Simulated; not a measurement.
# Band structure of Sc₃Cd₂

A single layer of Sc₃Cd₂ with a square cell, 6.6 Å from its lowest to its highest nuclei, a = 3.526 Å in the plane. The bands below were taken from a PBEsol calculation with spin–orbit coupling by the program (a plane-wave cutoff of 420 eV and 10 × 10 × 1 k-points). Zero is the Fermi level.

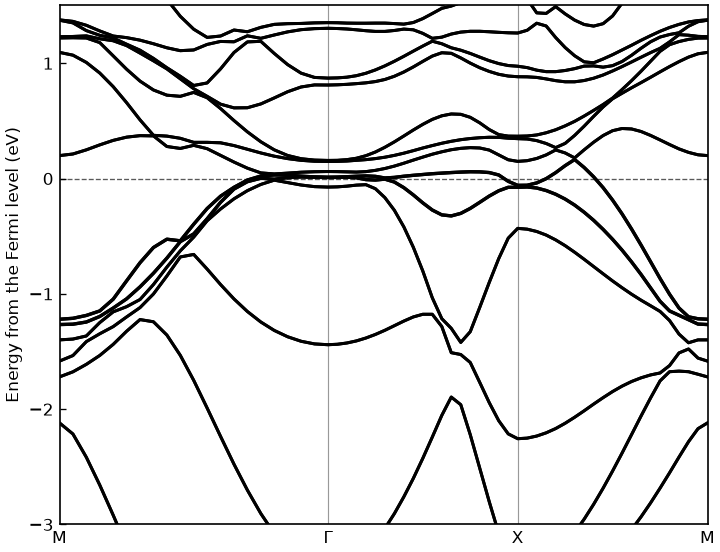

There is no gap: two bands pass through the Fermi level on the path, each holding both spins. The lowest of them runs from −1.27 eV at M to 0.01 eV between Γ and M (about 10 % of the way from Γ). Another, higher up, runs from −1.22 eV at M to 0.17 eV between X and M (about 30 % of the way from X).

Cost of the run (SCF and bands, PBEsol, spin-orbit, Sc3Cd2, 5 atoms, k-mesh 10×10×1, cutoff 420 eV): 2.7 min of wall time on 4 threads of Arm Neoverse V2, shared host.
